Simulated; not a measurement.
Geometry relaxation of Ga₁₂AsP₁₂H₃ (part 1 of 5)

- system: Ga₁₂AsP₁₂H₃ (slab, 28 atoms in the cell)
- method: DFT PBE+D3(BJ), scalar-relativistic, plane waves, PAW, no spin polarisation

The structure derives from an entry of the Crystallography Open Database. The input holds or restrains some coordinates. Forces given for the steps count only the free coordinates. It belongs to a series of runs on one base structure; here: 1 AsH3 a cell, inverted, over a bridge Ga-P site.

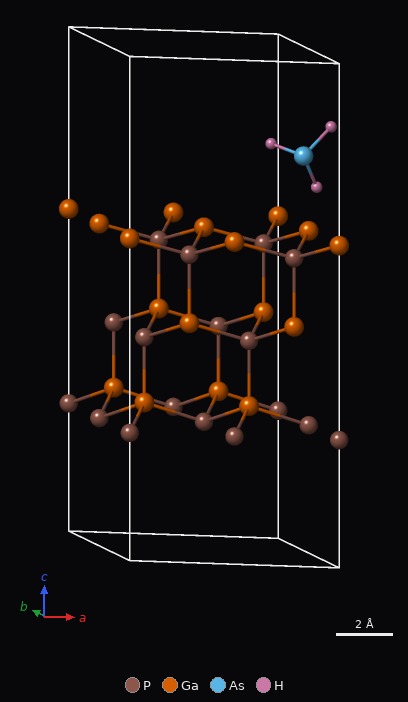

**Figure 1.** The starting structure (ball-and-stick view of the cell of the calculation, with the vacuum cut short, seen slightly off an axis). An atom can appear more than once, as a periodic image.

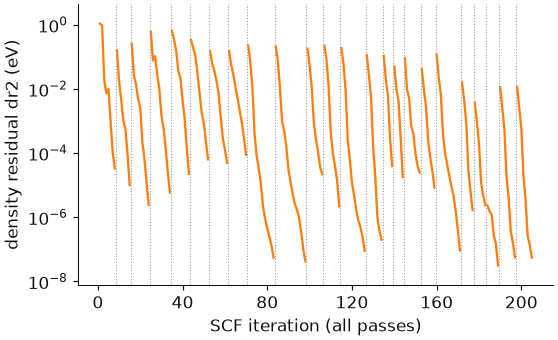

**Figure 2.** Convergence of the self-consistent field: density residual dr2 against the SCF iteration. The dotted lines part the SCF passes of the relaxation: geometry steps, rejected trials and re-solves on a re-selected basis. The 24 passes take 5 to 15 iterations each, 205 in all.

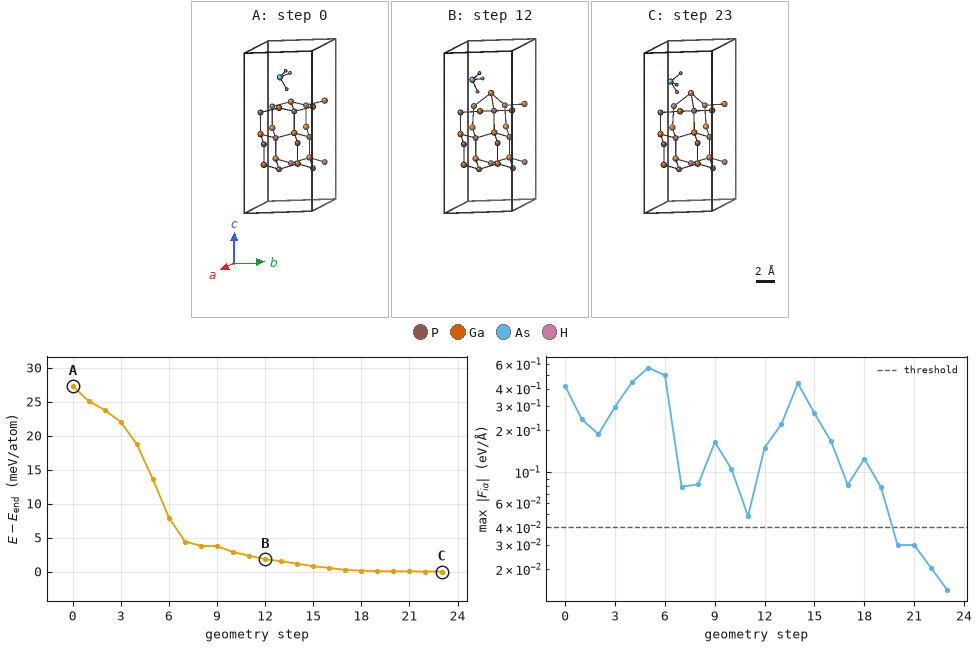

**Figure 3.** Frames of the restrained relaxation (ball-and-stick view of the cell of the calculation, with the vacuum cut short (origin shifted), seen slightly off an axis) above the curves, on which the letters mark them (the first geometry is step 0 here and step 1 in the log).

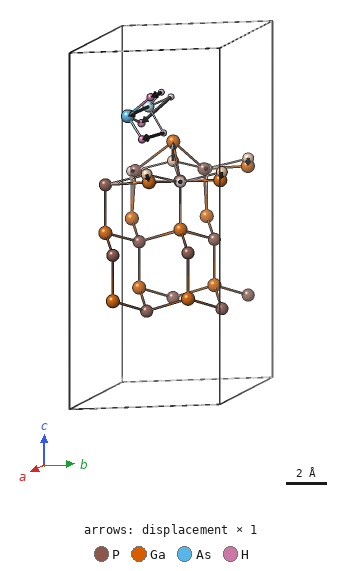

**Figure 4.** Start (faint) and end (solid) with the displacements as black arrows, at true length (ball-and-stick view of the cell of the calculation, with the vacuum cut short (origin shifted), seen slightly off an axis). The atom that moves furthest is H28 (2.02 Å). By element the largest moves are H 2.02 Å, As 1.33 Å, Ga 1.00 Å, P 0.20 Å. The cell stays as it was. Among the contacts that change: P19–Ga22 2.324 → 2.616 Å, P18–Ga22 2.324 → 2.611 Å, P17–Ga24 2.324 → 2.359 Å, P18–Ga23 2.324 → 2.290 Å. Among the angles that change: P18–Ga22–P20 111.9° → 84.4°, P18–Ga22–P19 111.9° → 84.7°, Ga14–P20–Ga22 106.9° → 133.6°. After 23 geometry steps the energy has fallen by 27.3 meV per atom. Largest force component: 0.42 eV/Å at the start, 0.014 eV/Å at the end. (Atoms are counted from 1 in the order of the input.)

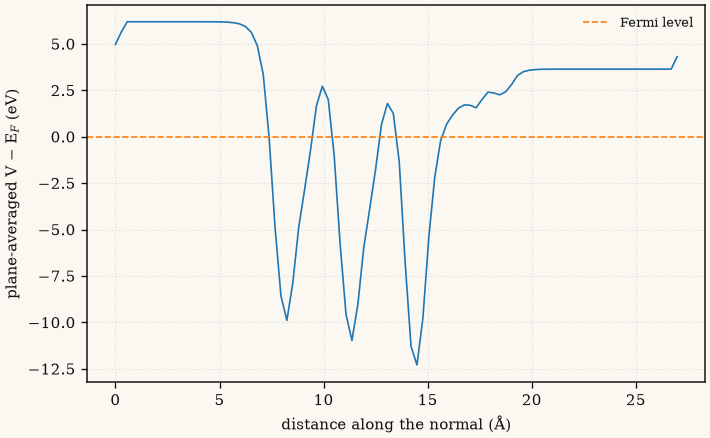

**Figure 5.** Plane average of the electrostatic potential energy of an electron across the cell, from the Fermi level. The vacuum level lies 3.64 eV above the Fermi level on the upper side and 6.19 eV on the lower.

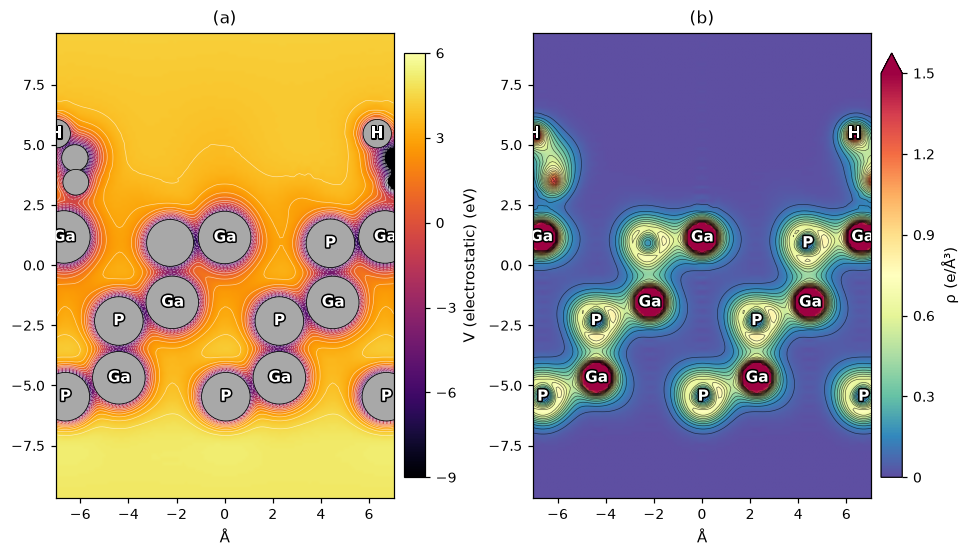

**Figure 6.** (a) electrostatic potential (local pseudopotential plus Hartree) felt by an electron; (b) valence electron density on the (110) plane of the calculation cell, a cut from vacuum to vacuum. Grey discs, where drawn, cover atomic cores. Ga–P (2.30 Å): the density is about 0.6 e/Å³ at the midpoint. Ga–P (2.36 Å): ρ at the midpoint is about 0.54 e/Å³. Ga–P (2.46 Å): the density is about 0.44 e/Å³ at the midpoint. The density dies away to nearly zero in the vacuum. Core electrons are frozen (PAW), so the fields are smoothed inside the atomic spheres.

The input that produced these results follows, with the program's output.

**Input**
```yaml
crystal:
  lattice:
    - [7.7015734665, 0.0, 0.0]
    - [-3.8507867332, 6.6697582711, 0.0]
    - [0.0, 0.0, 27.2651469535]
  atoms:
    - { symbol: P, position: [0.5, 0.0, 0.2934148866] }
    - { symbol: P, position: [0.5, 0.5, 0.2934148866] }
    - { symbol: P, position: [0.0, 0.0, 0.2934148866] }
    - { symbol: P, position: [0.0, 0.5, 0.2934148866] }
    - { symbol: Ga, position: [0.1666666667, 0.8333333333, 0.3222443131] }
    - { symbol: Ga, position: [0.1666666667, 0.3333333333, 0.3222443131] }
    - { symbol: Ga, position: [0.6666666667, 0.8333333333, 0.3222443131] }
    - { symbol: Ga, position: [0.6666666667, 0.3333333333, 0.3222443131] }
    - { symbol: P, position: [0.6666666667, 0.8333333333, 0.4087325926] }
    - { symbol: P, position: [0.6666666667, 0.3333333333, 0.4087325926] }
    - { symbol: P, position: [0.1666666667, 0.8333333333, 0.4087325926] }
    - { symbol: P, position: [0.1666666667, 0.3333333333, 0.4087325926] }
    - { symbol: Ga, position: [0.3333333333, 0.6666666667, 0.4352912977] }
    - { symbol: Ga, position: [0.3333333333, 0.1666666667, 0.4352912977] }
    - { symbol: Ga, position: [0.8333333333, 0.6666666667, 0.4352912977] }
    - { symbol: Ga, position: [0.8333333333, 0.1666666667, 0.4352912977] }
    - { symbol: P, position: [0.8333333333, 0.6666666667, 0.5262879593] }
    - { symbol: P, position: [0.8333333333, 0.1666666667, 0.5262879593] }
    - { symbol: P, position: [0.3333333333, 0.6666666667, 0.5262879593] }
    - { symbol: P, position: [0.3333333333, 0.1666666667, 0.5262879593] }
    - { symbol: Ga, position: [0.5, 0.5, 0.5510582478] }
    - { symbol: Ga, position: [0.5, 0.0, 0.5510582478] }
    - { symbol: Ga, position: [0.0, 0.5, 0.5510582478] }
    - { symbol: Ga, position: [0.0, 0.0, 0.5510582478] }
    - { symbol: As, position: [0.8144006971, 0.9471638358, 0.6700929996] }
    - { symbol: H, position: [0.9884454625, 1.0928758299, 0.7047636361] }
    - { symbol: H, position: [0.9166666667, 1.0833333333, 0.6244119694] }
    - { symbol: H, position: [0.6906392315, 1.0532880492, 0.6811033932] }
basis:
  ecutwfc: 420
kpoints:
  mp_grid: { grid: [3, 3, 1] }
hamiltonian:
  xc: pbe
  dispersion: d3bj
scf:
  occupations: { method: gaussian, width: 0.05 }
output:
  forces: true
  eigenvalues: true
  write_density: true
  write_potential: true
  elf: true
  volumetric_format: npy
relax:
  adjacent_minimum: "off"
  f_tol: 0.04
  max_steps: 100
  constraints: [{ sites: [0, 1, 2, 3, 4, 5, 6, 7, 8, 9, 10, 11] }]
efield:
  axis: 3
  dipole_correction: true
  ramp_width: 0.04
```

Launched with:
```bash
dft run input.yaml --threads 4 --pin off --max-ram 12288MiB --backend cpu --events-out ev --progress --plain --runs-dir out
```

**Output**
```
Engine: dft, x86_64-unknown-linux-gnu
Pseudopotentials: kind: paw
Pseudopotential: P, paw, valence charge 5, recommended cutoff 420 eV (normal), P.paw
Pseudopotential: Ga, paw, valence charge 13, recommended cutoff 420 eV (normal), Ga.paw
Pseudopotential: As, paw, valence charge 15, recommended cutoff 420 eV (normal), As.paw
Pseudopotential: H, paw, valence charge 1, recommended cutoff 420 eV (normal), H.paw
Functional definition: PBE
  parameter kappa = 0.804
  parameter beta = 0.06672455060314922
  exchange = pbe_x(kappa = kappa, mu = beta*pi^2/3)
  correlation = pbe_c(beta = beta)
Crystal: 28 atoms, lattice volume = 1400.546 Å³
Basis set: ecut = 420 eV, 27253 PW (Γ), exchange–correlation on 108×108×384 points (8 copies of the dense FFT grid, shifted against one another)
Bands: 145, of which v1, the nominal top of the filled ones, is band 117 counted from 1 (116 counted from 0)
Symmetry: 1 space group operations
Space group: P1 (ITA 1), of the structure as read, at distance tolerance 1.1e-4 Å
k-points: 5 of 9 (time reversal used)
Non-local potential: P, projectors of the file, l = 0: 2, l = 1: 2, l = 2: 2
Non-local potential: Ga, projectors of the file, l = 0: 2, l = 1: 2, l = 2: 3, l = 3: 1
Non-local potential: As, projectors of the file, l = 0: 2, l = 1: 2, l = 2: 3, l = 3: 1
Non-local potential: H, projectors of the file, l = 0: 2, l = 1: 1
PAW form: soft (Blöchl's): semilocal exchange-correlation on the pseudo side does not see the compensation charge
PAW one-centre angular grid: P, 110 points (default); XC on 64 Gauss nodes
PAW one-centre angular grid: Ga, 590 points (default); XC on 64 Gauss nodes
PAW one-centre angular grid: As, 590 points (default); XC on 64 Gauss nodes
PAW one-centre angular grid: H, 110 points (default); XC on 64 Gauss nodes
Initial density: superposition of atomic densities (neutral atoms: chi_scale 0, normalization atom), corrected by the library's trained network
Initial wavefunctions: pseudopotential atomic-orbital guess
Functional: x = pbe(κ = 0.804, μ = 0.2195149727645171), c = pbe(β = 0.06672455060314922)
SCF iter   1: F=—  HF=-59375.517928 eV  |F-HF|=—  |Δ(HF+E_count)|=         —  Δρ=2.09e-3  dr2=1.08e0  ethr=1.77e-3  p=0.636 e·Å  D=8.22e-2 V/Å  ΔV_dip=-2.24 eV  dr2_dipole=5.27e-1  V_vac-E_F(+/−)=3.68/5.93 eV  ⟨swp⟩=8.8  Hψ=3665  notcnv=0  defer=41
efield: sawtooth ramp at fractional position 0.9791 (placed from the atoms, in the widest stretch of the axis that holds none; the zero of the levels goes with the place), width 0.0400; the density the first Hamiltonian is built on has a dipole p = 0.636 e·Å; the dipole correction subtracts the counter field D = 8.22e-2 V/Å, which shifts the + side's vacuum level by -2.24 eV against the − side's; the planar-averaged density in the ramp window peaks in size at 1.9e-5 e/Å³
preconditioner: auto → LDOS  [insulator: Δε(μ)=0.058 eV  Ē_g=13.328 eV  σ=0.050 eV  W_gap=0.54  n_scr=214 (ndim 8)  ℏωp=14.9 eV  f_vac=0.572  D(μ)=9.36/eV (n_scr^D=38)  ε∞_Penn≈2.2  β→1.0]
SCF iter   2: F=—  HF=-59375.469496 eV  |F-HF|=—  |Δ(HF+E_count)|=   4.84e-2  Δρ=2.14e-3  dr2=9.47e-1  ethr=4.61e-4  p=0.807 e·Å  D=1.04e-1 V/Å  ΔV_dip=-2.84 eV  dr2_dipole=4.13e-1  V_vac-E_F(+/−)=3.29/6.13 eV  ⟨swp⟩=2.2  Hψ=863  notcnv=0  defer=105
SCF iter   3: F=—  HF=-59375.450551 eV  |F-HF|=—  |Δ(HF+E_count)|=   1.89e-2  Δρ=6.16e-4  dr2=1.79e-2  ethr=4.05e-4  p=0.766 e·Å  D=9.90e-2 V/Å  ΔV_dip=-2.70 eV  dr2_dipole=9.84e-4  V_vac-E_F(+/−)=3.35/6.04 eV  ⟨swp⟩=1.2  Hψ=622  notcnv=0  defer=105
SCF iter   4: F=—  HF=-59375.449431 eV  |F-HF|=—  |Δ(HF+E_count)|=   1.12e-3  Δρ=4.80e-4  dr2=7.24e-3  ethr=7.66e-6  p=0.787 e·Å  D=1.02e-1 V/Å  ΔV_dip=-2.77 eV  dr2_dipole=3.62e-4  V_vac-E_F(+/−)=3.28/6.05 eV  ⟨swp⟩=2.0  Hψ=1187  notcnv=0  defer=105
SCF iter   5: F=—  HF=-59375.448465 eV  |F-HF|=—  |Δ(HF+E_count)|=   9.65e-4  Δρ=2.96e-4  dr2=1.00e-2  ethr=3.09e-6  p=0.796 e·Å  D=1.03e-1 V/Å  ΔV_dip=-2.80 eV  dr2_dipole=3.59e-3  V_vac-E_F(+/−)=3.25/6.06 eV  ⟨swp⟩=2.0  Hψ=1183  notcnv=0  defer=105
SCF iter   6: F=—  HF=-59375.448027 eV  |F-HF|=—  |Δ(HF+E_count)|=   4.38e-4  Δρ=1.22e-4  dr2=9.36e-4  ethr=3.09e-6  p=0.797 e·Å  D=1.03e-1 V/Å  ΔV_dip=-2.81 eV  dr2_dipole=2.35e-4  V_vac-E_F(+/−)=3.24/6.05 eV  ⟨swp⟩=3.0  Hψ=1295  notcnv=0  defer=105
SCF iter   7: F=—  HF=-59375.447981 eV  |F-HF|=—  |Δ(HF+E_count)|=   4.65e-5  Δρ=4.69e-5  dr2=1.01e-4  ethr=4.00e-7  p=0.797 e·Å  D=1.03e-1 V/Å  ΔV_dip=-2.81 eV  dr2_dipole=7.51e-8  V_vac-E_F(+/−)=3.24/6.05 eV  ⟨swp⟩=2.8  Hψ=1133  notcnv=0  defer=105
SCF iter   8: F=-59375.447959 eV  HF=-59375.447985 eV  |F-HF|=2.67e-5  |Δ(HF+E_count)|=   4.58e-6  Δρ=2.19e-5  dr2=3.27e-5  ethr=1.71e-8  p=0.797 e·Å  D=1.03e-1 V/Å  ΔV_dip=-2.81 eV  dr2_dipole=1.89e-6  V_vac-E_F(+/−)=3.24/6.05 eV  ⟨swp⟩=23.2  Hψ=8518  notcnv=0
SCF 1 converged in 8 iterations: F = -59375.447959 eV  dr2 = 3.27e-5
  greatest PAW one-centre occupation: 0.999 electrons in one spin orbital (limit 2), on the As atom at site 24 (counted from 0), in its partial waves of l = 2
relax step   1: F+E_penalty+E_count = -59375.44795872 eV  Δ(F+E_penalty+E_count) = +0.000e0 eV  max|allowed force component| = 4.163e-1 eV/Å  Δτ_max = 0.0000 Å  (8 SCF iters, dr2 threshold 4.00e-5 eV, accepted)
Initial density: handed on by an earlier stage of this run
Initial wavefunctions: those handed on with the density
iter 1 solved again at ethr=6.62e-5 eV; its pass at ethr=3.10e-3 eV (dr2=1.55e-1 eV) is discarded
SCF iter   1: F=—  HF=-59375.528704 eV  |F-HF|=—  |Δ(HF+E_count)|=         —  Δρ=4.08e-3  dr2=1.58e-1  ethr=6.62e-5  p=0.797 e·Å  D=1.03e-1 V/Å  ΔV_dip=-2.81 eV  dr2_dipole=1.01e-2  V_vac-E_F(+/−)=3.25/6.05 eV  ⟨swp⟩=2.0  Hψ=2492  notcnv=0  defer=104
efield: sawtooth ramp at fractional position 0.9791 (handed on by an earlier solve), width 0.0400; the density the first Hamiltonian is built on has a dipole p = 0.797 e·Å; the dipole correction subtracts the counter field D = 1.03e-1 V/Å, which shifts the + side's vacuum level by -2.81 eV against the − side's; the planar-averaged density in the ramp window peaks in size at 5.2e-6 e/Å³
preconditioner: auto → LDOS  [metal: Δε(μ)=0.029 eV  Ē_g=13.251 eV  σ=0.050 eV  W_gap=0.30  n_scr=214 (ndim 8)  ℏωp=14.9 eV  f_vac=0.571  D(μ)=12.50/eV (n_scr^D=52)  β→1.0]
SCF iter   2: F=—  HF=-59375.511706 eV  |F-HF|=—  |Δ(HF+E_count)|=   1.70e-2  Δρ=8.10e-4  dr2=1.67e-2  ethr=6.62e-5  p=0.790 e·Å  D=1.02e-1 V/Å  ΔV_dip=-2.78 eV  dr2_dipole=3.61e-4  V_vac-E_F(+/−)=3.26/6.04 eV  ⟨swp⟩=2.2  Hψ=1240  notcnv=0  defer=104
SCF iter   3: F=—  HF=-59375.510329 eV  |F-HF|=—  |Δ(HF+E_count)|=   1.38e-3  Δρ=3.88e-4  dr2=4.71e-3  ethr=7.15e-6  p=0.801 e·Å  D=1.03e-1 V/Å  ΔV_dip=-2.82 eV  dr2_dipole=1.65e-4  V_vac-E_F(+/−)=3.22/6.04 eV  ⟨swp⟩=2.2  Hψ=1232  notcnv=0  defer=104
SCF iter   4: F=—  HF=-59375.509577 eV  |F-HF|=—  |Δ(HF+E_count)|=   7.52e-4  Δρ=1.52e-4  dr2=1.03e-3  ethr=2.01e-6  p=0.795 e·Å  D=1.03e-1 V/Å  ΔV_dip=-2.80 eV  dr2_dipole=2.49e-6  V_vac-E_F(+/−)=3.24/6.04 eV  ⟨swp⟩=2.0  Hψ=1177  notcnv=0  defer=104
SCF iter   5: F=—  HF=-59375.509538 eV  |F-HF|=—  |Δ(HF+E_count)|=   3.83e-5  Δρ=1.20e-4  dr2=5.52e-4  ethr=4.39e-7  p=0.794 e·Å  D=1.03e-1 V/Å  ΔV_dip=-2.80 eV  dr2_dipole=1.05e-4  V_vac-E_F(+/−)=3.25/6.04 eV  ⟨swp⟩=2.0  Hψ=1216  notcnv=0  defer=105
SCF iter   6: F=—  HF=-59375.509433 eV  |F-HF|=—  |Δ(HF+E_count)|=   1.06e-4  Δρ=4.57e-5  dr2=9.06e-5  ethr=2.36e-7  p=0.792 e·Å  D=1.02e-1 V/Å  ΔV_dip=-2.79 eV  dr2_dipole=4.48e-11  V_vac-E_F(+/−)=3.25/6.04 eV  ⟨swp⟩=2.0  Hψ=1199  notcnv=0  defer=105
SCF iter   7: F=-59375.509423 eV  HF=-59375.509424 eV  |F-HF|=1.64e-7  |Δ(HF+E_count)|=   8.94e-6  Δρ=1.76e-5  dr2=9.97e-6  ethr=4.63e-9  p=0.791 e·Å  D=1.02e-1 V/Å  ΔV_dip=-2.79 eV  dr2_dipole=7.12e-7  V_vac-E_F(+/−)=3.26/6.04 eV  ⟨swp⟩=21.2  Hψ=7946  notcnv=0
SCF 2 converged in 7 iterations: F = -59375.509423 eV  dr2 = 9.97e-6
relax step   2: F+E_penalty+E_count = -59375.50942349 eV  Δ(F+E_penalty+E_count) = -6.146e-2 eV  max|allowed force component| = 2.402e-1 eV/Å  Δτ_max = 0.1926 Å  (7 SCF iters, dr2 threshold 1.08e-5 eV, accepted)
[... from here on the SCF iterations and repeated set-up lines of each step are left out, up to the last step ...]
SCF 3 converged in 9 iterations: F = -59375.546604 eV  dr2 = 2.44e-6
relax step   3: F+E_penalty+E_count = -59375.54660384 eV  Δ(F+E_penalty+E_count) = -3.718e-2 eV  max|allowed force component| = 1.880e-1 eV/Å  Δτ_max = 0.1948 Å  (9 SCF iters, dr2 threshold 3.61e-6 eV, accepted)
SCF 4 converged in 10 iterations: F = -59375.595611 eV  dr2 = 5.79e-6
relax step   4: F+E_penalty+E_count = -59375.59561112 eV  Δ(F+E_penalty+E_count) = -4.901e-2 eV  max|allowed force component| = 2.962e-1 eV/Å  Δτ_max = 0.1950 Å  (10 SCF iters, dr2 threshold 1.18e-5 eV, accepted)
SCF 5 converged in 9 iterations: F = -59375.688124 eV  dr2 = 2.26e-5
```

The PBE+D3(BJ) relaxation behind this (28 atoms in its input) took 12 min of wall time on 4 threads of Intel Xeon Platinum 8488C (Sapphire Rapids), with a peak memory of 4.3 GiB. The host was shared, and the program was a development build.
